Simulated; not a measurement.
# Molecular dynamics of C2H6F2O2Si (part 1 of 2)

C2H6F2O2Si, SMILES CO[Si](F)(F)OC, computed with RKS revPBE/def2-SVP.

The geometry comes from this level: PBE0-D4/def2-TZVP. Figures and captions count atoms from 1; the log counts them from 0 in places.

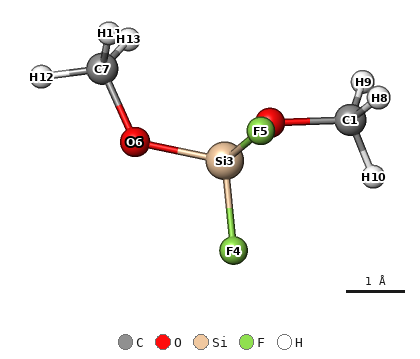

Fig. 1: The structure as given in the input (ball-and-stick view, seen at a tilt; atoms are numbered from 1 in the order of the input). Bond lengths as drawn: C–H 1.09 Å, C–O 1.41 Å, F–Si 1.58 to 1.59 Å and O–Si 1.60 to 1.61 Å.

**The input**
```yaml
crystal:
  periodic: [false, false, false]
  atoms:
    - {symbol: C, position_ang: [-1.896929, -0.228570, 1.274498]}
    - {symbol: O, position_ang: [-0.985949, -0.085980, 0.201910]}
    - {symbol: Si, position_ang: [0.282316, 0.903168, 0.152745]}
    - {symbol: F, position_ang: [-0.150570, 2.418210, 0.109645]}
    - {symbol: F, position_ang: [1.125487, 0.732822, 1.484161]}
    - {symbol: O, position_ang: [1.162127, 0.617143, -1.155130]}
    - {symbol: C, position_ang: [1.632242, -0.646086, -1.583132]}
    - {symbol: H, position_ang: [-1.373295, -0.387298, 2.221429]}
    - {symbol: H, position_ang: [-2.524635, -1.095888, 1.068823]}
    - {symbol: H, position_ang: [-2.534924, 0.655063, 1.361858]}
    - {symbol: H, position_ang: [2.422408, -1.011662, -0.921387]}
    - {symbol: H, position_ang: [2.041008, -0.527186, -2.586659]}
    - {symbol: H, position_ang: [0.821215, -1.378634, -1.613861]}
basis:
  gaussian: {orbitals: def2-SVP}
hamiltonian: {xc: {name: revPBE}}
md: {timestep: 1 fs, n_steps: 50, ensemble: nvt_nose_hoover, temperature: 1500, initial_velocities: maxwell_boltzmann, seed: 169}
```

Run as:
```bash
dft run in.yaml --threads 4 --pin off --events-out ev --progress --plain --max-ram 11315MiB
```

**Log**
```
Functional definition: revPBE
  name "revPBE"
  cite "Zhang & Yang, Phys. Rev. Lett. 80, 890 (1998) doi:10.1103/PhysRevLett.80.890"
  cite "Perdew, Burke & Ernzerhof, Phys. Rev. Lett. 77, 3865 (1996) doi:10.1103/PhysRevLett.77.3865"
  parameter kappa = 1.245
  parameter beta = 0.06672455060314922
  exchange = pbe_x(kappa = kappa, mu = beta*pi^2/3)
  correlation = pbe_c(beta = beta)
1442 factors; their error is unknown
mean field evaluation 1: about -19553.3016 eV, gradient 7.8e1 eV
mean field evaluation 2: about -19533.4620 eV, gradient 1.3e2 eV
mean field evaluation 4: about -19565.0239 eV, gradient 6.6e0 eV
mean field evaluation 8: about -19565.0180 eV, gradient 1.9e-1 eV
mean field evaluation 16: about -19565.0180 eV, gradient 2.4e-5 eV
mean field -19565.01802762 eV, -719.0011508695 hartree, gradient 2.4e-5 eV, S^2 0.000000; 0 other end points of the search recorded, 0 dependent functions left out
the calculation of the forces begins
reference -19565.01807405 eV, -719.0011525758 hartree; 33, 33 occupied and 99, 99 virtual orbitals, 1442 factors
md step     0: t =     0.00 fs  T =  1500.0 K  F+E_penalty+E_count = -19565.01802762 eV  E_kin = 2.132790 eV  conserved = -19562.88523764 eV  (28 SCF iters)
these checks for a lower state are left out or cut short: starts, cluster_reference, orbital_swaps, neighbouring_geometries, increment
1442 factors; their error is unknown
mean field -19564.75443282 eV, -718.9914639392 hartree, gradient 1.5e-5 eV, S^2 0.000000; 0 other end points of the search recorded, 0 dependent functions left out
the calculation of the forces begins
reference -19564.75447899 eV, -718.9914656360 hartree; 33, 33 occupied and 99, 99 virtual orbitals, 1442 factors
md step     1: t =     1.00 fs  T =  1325.9 K  F+E_penalty+E_count = -19564.75443282 eV  E_kin = 1.885243 eV  conserved = -19562.86919573 eV  (29 SCF iters)
[... from here on the SCF iterations and repeated set-up lines of each step are left out, up to the last step ...]
md step     2: t =     2.00 fs  T =  1054.7 K  F+E_penalty+E_count = -19564.34292175 eV  E_kin = 1.499667 eV  conserved = -19562.84330541 eV  (29 SCF iters)
md step     3: t =     3.00 fs  T =   904.2 K  F+E_penalty+E_count = -19564.13718503 eV  E_kin = 1.285580 eV  conserved = -19562.85177223 eV  (28 SCF iters)
md step     4: t =     4.00 fs  T =   832.7 K  F+E_penalty+E_count = -19564.04710742 eV  E_kin = 1.183995 eV  conserved = -19562.86347988 eV  (30 SCF iters)
md step     5: t =     5.00 fs  T =   726.7 K  F+E_penalty+E_count = -19563.89106620 eV  E_kin = 1.033223 eV  conserved = -19562.85848905 eV  (30 SCF iters)
md step     6: t =     6.00 fs  T =   601.1 K  F+E_penalty+E_count = -19563.70648199 eV  E_kin = 0.854698 eV  conserved = -19562.85276403 eV  (30 SCF iters)
md step     7: t =     7.00 fs  T =   509.6 K  F+E_penalty+E_count = -19563.57396996 eV  E_kin = 0.724521 eV  conserved = -19562.85080301 eV  (29 SCF iters)
md step     8: t =     8.00 fs  T =   489.4 K  F+E_penalty+E_count = -19563.54024600 eV  E_kin = 0.695905 eV  conserved = -19562.84612630 eV  (30 SCF iters)
md step     9: t =     9.00 fs  T =   591.6 K  F+E_penalty+E_count = -19563.68268118 eV  E_kin = 0.841178 eV  conserved = -19562.84385916 eV  (30 SCF iters)
md step    10: t =    10.00 fs  T =   819.9 K  F+E_penalty+E_count = -19564.02081274 eV  E_kin = 1.165840 eV  conserved = -19562.85819652 eV  (30 SCF iters)
md step    11: t =    11.00 fs  T =  1037.1 K  F+E_penalty+E_count = -19564.34606899 eV  E_kin = 1.474563 eV  conserved = -19562.87598956 eV  (30 SCF iters)
md step    12: t =    12.00 fs  T =  1085.5 K  F+E_penalty+E_count = -19564.41080144 eV  E_kin = 1.543483 eV  conserved = -19562.87333829 eV  (30 SCF iters)
md step    13: t =    13.00 fs  T =  1003.0 K  F+E_penalty+E_count = -19564.26993802 eV  E_kin = 1.426187 eV  conserved = -19562.85136807 eV  (30 SCF iters)
md step    14: t =    14.00 fs  T =   972.4 K  F+E_penalty+E_count = -19564.22437996 eV  E_kin = 1.382660 eV  conserved = -19562.85094229 eV  (30 SCF iters)
md step    15: t =    15.00 fs  T =  1008.8 K  F+E_penalty+E_count = -19564.28983436 eV  E_kin = 1.434412 eV  conserved = -19562.86635415 eV  (30 SCF iters)
md step    16: t =    16.00 fs  T =   984.4 K  F+E_penalty+E_count = -19564.25212919 eV  E_kin = 1.399710 eV  conserved = -19562.86516813 eV  (30 SCF iters)
md step    17: t =    17.00 fs  T =   878.8 K  F+E_penalty+E_count = -19564.09274839 eV  E_kin = 1.249460 eV  conserved = -19562.85782999 eV  (30 SCF iters)
md step    18: t =    18.00 fs  T =   752.5 K  F+E_penalty+E_count = -19563.90739124 eV  E_kin = 1.069915 eV  conserved = -19562.85368543 eV  (31 SCF iters)
md step    19: t =    19.00 fs  T =   658.1 K  F+E_penalty+E_count = -19563.76798389 eV  E_kin = 0.935678 eV  conserved = -19562.85005839 eV  (30 SCF iters)
md step    20: t =    20.00 fs  T =   638.0 K  F+E_penalty+E_count = -19563.73624522 eV  E_kin = 0.907112 eV  conserved = -19562.84841074 eV  (30 SCF iters)
md step    21: t =    21.00 fs  T =   701.9 K  F+E_penalty+E_count = -19563.83290322 eV  E_kin = 0.998056 eV  conserved = -19562.85581445 eV  (30 SCF iters)
md step    22: t =    22.00 fs  T =   778.8 K  F+E_penalty+E_count = -19563.95170110 eV  E_kin = 1.107292 eV  conserved = -19562.86735820 eV  (30 SCF iters)
md step    23: t =    23.00 fs  T =   767.4 K  F+E_penalty+E_count = -19563.93524944 eV  E_kin = 1.091160 eV  conserved = -19562.86921921 eV  (30 SCF iters)
md step    24: t =    24.00 fs  T =   673.0 K  F+E_penalty+E_count = -19563.78222183 eV  E_kin = 0.956892 eV  conserved = -19562.85259449 eV  (31 SCF iters)
md step    25: t =    25.00 fs  T =   640.2 K  F+E_penalty+E_count = -19563.72777705 eV  E_kin = 0.910242 eV  conserved = -19562.84685311 eV  (31 SCF iters)
md step    26: t =    26.00 fs  T =   706.9 K  F+E_penalty+E_count = -19563.83845785 eV  E_kin = 1.005168 eV  conserved = -19562.86482944 eV  (30 SCF iters)
md step    27: t =    27.00 fs  T =   730.8 K  F+E_penalty+E_count = -19563.87194945 eV  E_kin = 1.039092 eV  conserved = -19562.86688222 eV  (30 SCF iters)
md step    28: t =    28.00 fs  T =   662.4 K  F+E_penalty+E_count = -19563.76283488 eV  E_kin = 0.941803 eV  conserved = -19562.85757153 eV  (30 SCF iters)
md step    29: t =    29.00 fs  T =   575.1 K  F+E_penalty+E_count = -19563.62968842 eV  E_kin = 0.817776 eV  conserved = -19562.85078950 eV  (31 SCF iters)
md step    30: t =    30.00 fs  T =   544.1 K  F+E_penalty+E_count = -19563.58017391 eV  E_kin = 0.773634 eV  conserved = -19562.84763460 eV  (31 SCF iters)
md step    31: t =    31.00 fs  T =   604.5 K  F+E_penalty+E_count = -19563.66588532 eV  E_kin = 0.859547 eV  conserved = -19562.84981865 eV  (32 SCF iters)
md step    32: t =    32.00 fs  T =   728.7 K  F+E_penalty+E_count = -19563.84988103 eV  E_kin = 1.036042 eV  conserved = -19562.86020996 eV  (30 SCF iters)
md step    33: t =    33.00 fs  T =   815.7 K  F+E_penalty+E_count = -19563.98083933 eV  E_kin = 1.159840 eV  conserved = -19562.87083885 eV  (31 SCF iters)
md step    34: t =    34.00 fs  T =   775.4 K  F+E_penalty+E_count = -19563.91805804 eV  E_kin = 1.102451 eV  conserved = -19562.86913296 eV  (32 SCF iters)
md step    35: t =    35.00 fs  T =   646.1 K  F+E_penalty+E_count = -19563.71361076 eV  E_kin = 0.918696 eV  conserved = -19562.85184029 eV  (30 SCF iters)
md step    36: t =    36.00 fs  T =   602.5 K  F+E_penalty+E_count = -19563.63759622 eV  E_kin = 0.856651 eV  conserved = -19562.84096660 eV  (30 SCF iters)
md step    37: t =    37.00 fs  T =   717.8 K  F+E_penalty+E_count = -19563.81965640 eV  E_kin = 1.020633 eV  conserved = -19562.86243884 eV  (30 SCF iters)
md step    38: t =    38.00 fs  T =   820.6 K  F+E_penalty+E_count = -19563.96901545 eV  E_kin = 1.166759 eV  conserved = -19562.86975171 eV  (30 SCF iters)
md step    39: t =    39.00 fs  T =   811.1 K  F+E_penalty+E_count = -19563.93916301 eV  E_kin = 1.153214 eV  conserved = -19562.85788770 eV  (32 SCF iters)
md step    40: t =    40.00 fs  T =   776.9 K  F+E_penalty+E_count = -19563.87471002 eV  E_kin = 1.104625 eV  conserved = -19562.84646364 eV  (31 SCF iters)
md step    41: t =    41.00 fs  T =   831.3 K  F+E_penalty+E_count = -19563.94471983 eV  E_kin = 1.181982 eV  conserved = -19562.84373505 eV  (31 SCF iters)
md step    42: t =    42.00 fs  T =  1004.1 K  F+E_penalty+E_count = -19564.19215406 eV  E_kin = 1.427753 eV  conserved = -19562.85079744 eV  (30 SCF iters)
md step    43: t =    43.00 fs  T =  1225.0 K  F+E_penalty+E_count = -19564.51098276 eV  E_kin = 1.741821 eV  conserved = -19562.86223499 eV  (30 SCF iters)
md step    44: t =    44.00 fs  T =  1378.5 K  F+E_penalty+E_count = -19564.72887342 eV  E_kin = 1.960050 eV  conserved = -19562.86978415 eV  (30 SCF iters)
md step    45: t =    45.00 fs  T =  1391.9 K  F+E_penalty+E_count = -19564.73840412 eV  E_kin = 1.979129 eV  conserved = -19562.86868503 eV  (30 SCF iters)
md step    46: t =    46.00 fs  T =  1285.3 K  F+E_penalty+E_count = -19564.57027187 eV  E_kin = 1.827507 eV  conserved = -19562.86039030 eV  (30 SCF iters)
md step    47: t =    47.00 fs  T =  1167.0 K  F+E_penalty+E_count = -19564.38117620 eV  E_kin = 1.659283 eV  conserved = -19562.84711198 eV  (30 SCF iters)
md step    48: t =    48.00 fs  T =  1142.3 K  F+E_penalty+E_count = -19564.34811805 eV  E_kin = 1.624124 eV  conserved = -19562.85645069 eV  (30 SCF iters)
md step    49: t =    49.00 fs  T =  1134.1 K  F+E_penalty+E_count = -19564.34140959 eV  E_kin = 1.612586 eV  conserved = -19562.86850855 eV  (30 SCF iters)
these checks for a lower state are left out or cut short: starts, cluster_reference, orbital_swaps, neighbouring_geometries, increment
1442 factors; their error is unknown
mean field -19564.17345289 eV, -718.9701133207 hartree, gradient 2.2e-5 eV, S^2 0.000000; 0 other end points of the search recorded, 0 dependent functions left out
the calculation of the forces begins
reference -19564.17349931 eV, -718.9701150267 hartree; 33, 33 occupied and 99, 99 virtual orbitals, 1442 factors
1442 factors; their error is unknown
mean field evaluation 416: about -19564.1484 eV, gradient 7.9e0 eV
mean field -19564.17345289 eV, -718.9701133207 hartree, gradient 2.2e-5 eV, S^2 0.000000; 1 other end points of the search recorded, 0 dependent functions left out
the calculation of the forces begins
reference -19564.17349931 eV, -718.9701150267 hartree; 33, 33 occupied and 99, 99 virtual orbitals, 1442 factors
md step    50: t =    50.00 fs  T =  1026.3 K  F+E_penalty+E_count = -19564.17345289 eV  E_kin = 1.459270 eV  conserved = -19562.86082013 eV  (31 SCF iters)
```

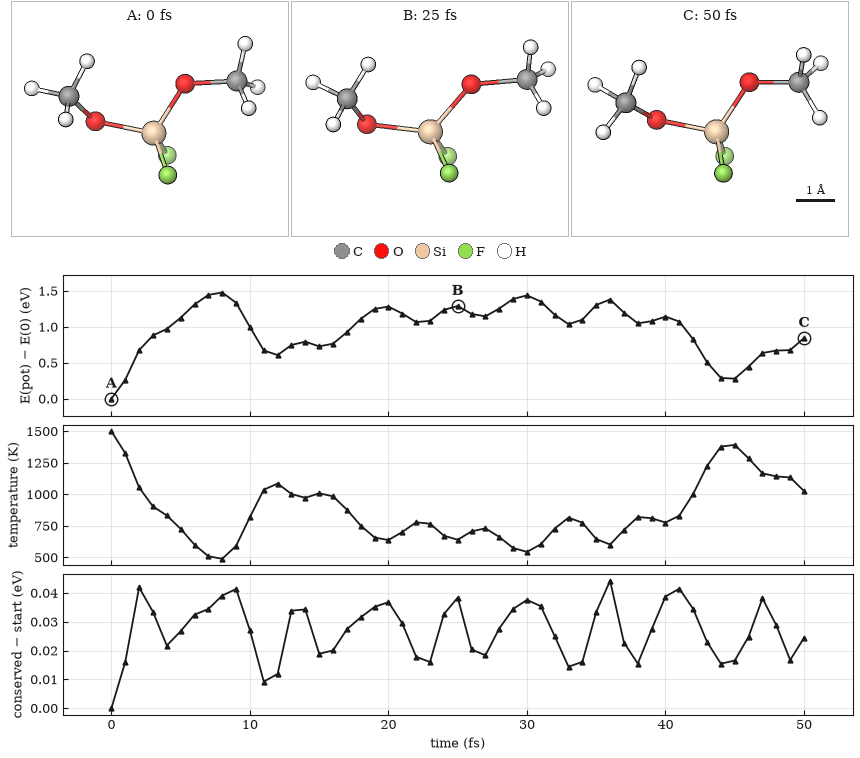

Fig. 2: Frames of the molecular dynamics (ball-and-stick, seen at a tilt) above the curves, on which the letters mark them. The trajectory kept here has 51 frames over 50 fs. The temperature starts at 1500 K, ranges from 489 to 1500 K and averages 875 K over the second half. The potential energy ends 0.845 eV above its first value. The conserved quantity stays within 0.044 eV. After an unweighted best fit of the last frame on the first, the root-mean-square displacement is 0.36 Å, and H8 has moved furthest (0.65 Å).

```
Total energy: -19564.17349931 eV, -718.9701150267 hartree
Atom 0 at    -1.931263    -0.175479     1.313375 Å, force    -1.972973    -3.048888     2.445994 eV/Å
Atom 1 at    -1.109409    -0.066035     0.241319 Å, force     1.231284     0.857685    -1.335254 eV/Å
Atom 2 at     0.211128     0.885441     0.186510 Å, force     1.358410     1.318370    -1.123272 eV/Å
Atom 3 at    -0.105642     2.503763     0.033629 Å, force    -0.065375    -1.021784     0.564271 eV/Å
Atom 4 at     1.214662     0.594167     1.426705 Å, force    -0.295775     0.184122     0.741975 eV/Å
Atom 5 at     1.117893     0.600680    -1.155031 Å, force     0.105809    -0.603927     0.724959 eV/Å
Atom 6 at     1.811455    -0.597669    -1.528248 Å, force     0.101341     0.683718    -4.297477 eV/Å
Atom 7 at    -1.623533     0.189272     2.345758 Å, force     0.309825    -0.052909    -0.857728 eV/Å
Atom 8 at    -2.137107    -1.314711     1.400485 Å, force     0.236217     1.090814     0.494419 eV/Å
Atom 9 at    -2.942037     0.184474     1.131607 Å, force    -0.633787     0.818966    -0.315651 eV/Å
Atom 10 at     2.952914    -0.677695    -1.275434 Å, force    -1.844133     0.088920     0.358731 eV/Å
Atom 11 at     1.801625    -0.325741    -2.707031 Å, force     0.679212    -1.298724     1.788876 eV/Å
Atom 12 at     1.191159    -1.571277    -1.534647 Å, force     0.789944     0.983638     0.810157 eV/Å
Dipole moment:    -0.187527    -0.421814     0.104104 e Å
```

**Trajectory as extended XYZ (Å, eV, eV/Å), 16 of the 51 frames kept, from step=0 to step=50**
```
13
Properties=species:S:1:pos:R:3:forces:R:3 step=0 time_fs=0.0 energy=-19565.01803 temperature=1500.0
C    -1.8969   -0.2286    1.2745    0.1706  -0.0186  -0.2449
O    -0.9859   -0.0860    0.2019   -0.8913  -0.8796  -0.2911
Si    0.2823    0.9032    0.1527   -0.0423  -0.2482  -0.2510
F    -0.1506    2.4182    0.1096   -0.5376   1.8515  -0.0726
F     1.1255    0.7328    1.4842    0.9977  -0.2157   1.5734
O     1.1621    0.6171   -1.1551    0.6656   0.0944  -1.0980
C     1.6322   -0.6461   -1.5831   -0.0973   0.2822   0.0403
H    -1.3733   -0.3873    2.2214    0.2266  -0.0919   0.5761
H    -2.5246   -1.0959    1.0688   -0.4155  -0.4923  -0.0477
H    -2.5349    0.6551    1.3619   -0.4061   0.4793   0.1113
H     2.4224   -1.0117   -0.9214    0.4678  -0.2767   0.3359
H     2.0410   -0.5272   -2.5867    0.2659  -0.0145  -0.5878
H     0.8212   -1.3786   -1.6139   -0.4041  -0.4699  -0.0441
13
Properties=species:S:1:pos:R:3:forces:R:3 step=3 time_fs=3.0 energy=-19564.13718 temperature=904.2
C    -1.8957   -0.2490    1.2685   -1.8497   4.0453  -1.2953
O    -0.9676   -0.0479    0.2566   -2.4428  -2.5397  -1.2962
Si    0.2748    0.8791    0.1384    0.8310   1.8492  -0.5646
F    -0.1461    2.4122    0.1161   -0.4187   1.4156  -0.1808
F     1.0971    0.7255    1.4622    1.6601  -0.3413   2.3177
O     1.1831    0.6353   -1.1514    0.8015   0.0721  -2.4778
C     1.6372   -0.6296   -1.6000    1.1781  -1.3852   1.6932
H    -1.3886   -0.2944    2.1581    1.3734  -0.4553   3.2255
H    -2.5372   -1.0662    1.1303   -1.0493  -1.9880  -0.6032
H    -2.6103    0.6983    1.3479    0.9843  -1.4057  -0.0901
H     2.5106   -0.8833   -0.8253   -1.5530  -0.4673  -1.4465
H     2.0811   -0.7819   -2.6243   -0.1650   1.2740   0.2378
H     0.7603   -1.3410   -1.6193    0.6501  -0.0737   0.4803
```

Cost: a run of the calculation behind this (13 atoms in its input) took 91 s of wall time on 4 threads of Arm Neoverse V1. The host was shared, and the program was a development build.
